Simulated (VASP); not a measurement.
# Bands of CsAuBr₃ along high-symmetry lines

CsAuBr₃ (space group I4/mmm, No. 139), with a = 7.810 Å and c = 11.461 Å. The bands below were computed with LDA in VASP (3 × 3 × 3 k-points). Dots are the computed points. Zero is the top of the valence band.

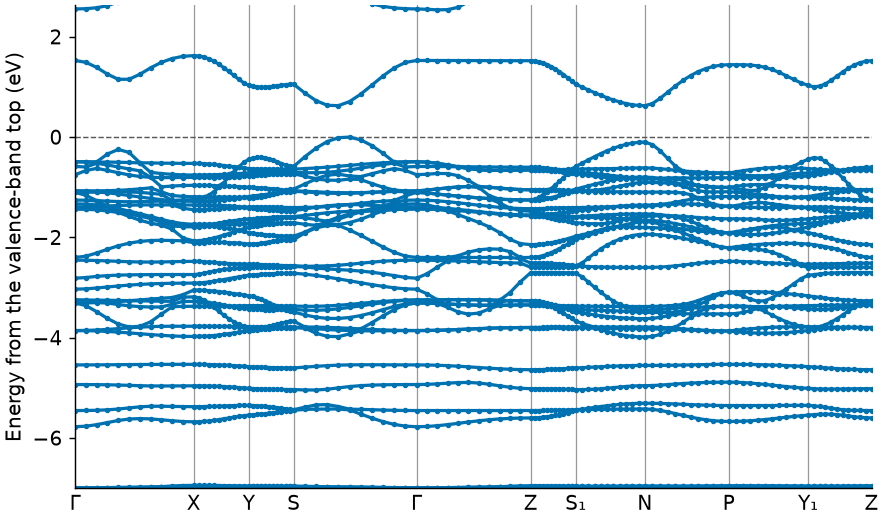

## Exercises

1. Where on the path is the highest filled state?
2. Where does the lowest empty state lie?
3. Is the gap on this path direct, and how large is it?

## Answers

1. Between S and Γ (about 45 % of the way from S).
2. At N. Another minimum, between S and Γ (about 36 % of the way from S), lies only 1 meV higher.
3. Indirect, 0.63 eV; the smallest vertical gap is 0.64 eV.

Spin–orbit coupling is left out; with Au in the crystal it would split and shift some of these bands, gaps included.

The run (VASP, SCF and bands, LDA, CsAuBr3, 10 atoms, k-mesh 3×3×3, cutoff 400 eV) took 1.7 min on 8 MPI ranks of Intel Xeon 6975P-C (Granite Rapids), shared host.
